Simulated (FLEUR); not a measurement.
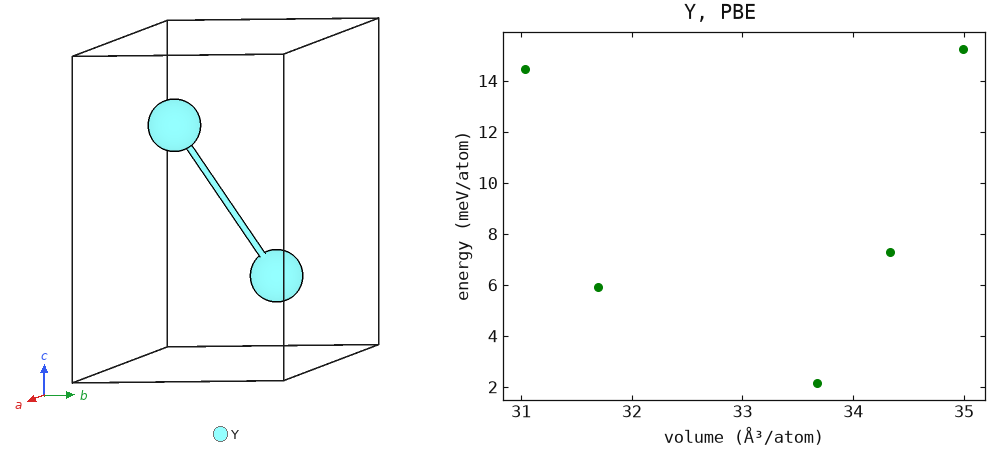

The plot gives the computed energy against volume for Y, space group P6_3/mmc (No. 194). The conventional cell is drawn beside the plot.

Cell as given: a = 3.647 Å, b = 3.647 Å, c = 5.731 Å, α = 90.00°, β = 90.00°, γ = 120.00°; 2 atoms.

Computed with FLEUR MaX-R8.1 (later development tree): all-electron LAPW DFT, no spin polarisation; energies at scaled volumes of the given cell, shape and fractions fixed, counted from the fit's minimum, third-order Birch-Murnaghan fit. Level: PBE.

- k mesh: 8×8×5
- occupations: Fermi–Dirac
- smearing width: 0.05 eV
- potentials: all electron
- program settings: basis FLAPW, kmax 4.1 1/bohr

The points at volume 32.35 Å³/atom and 33.01 Å³/atom are left out of the plot. What values does the calculation give there?

| volume (Å³/atom) | energy (meV/atom) |
| --- | --- |
| 32.35 | 1.21 |
| 33.01 | 0.04 |

Note: shape and atomic fractions are frozen while scaling, which makes layered, chain and framework solids too stiff.
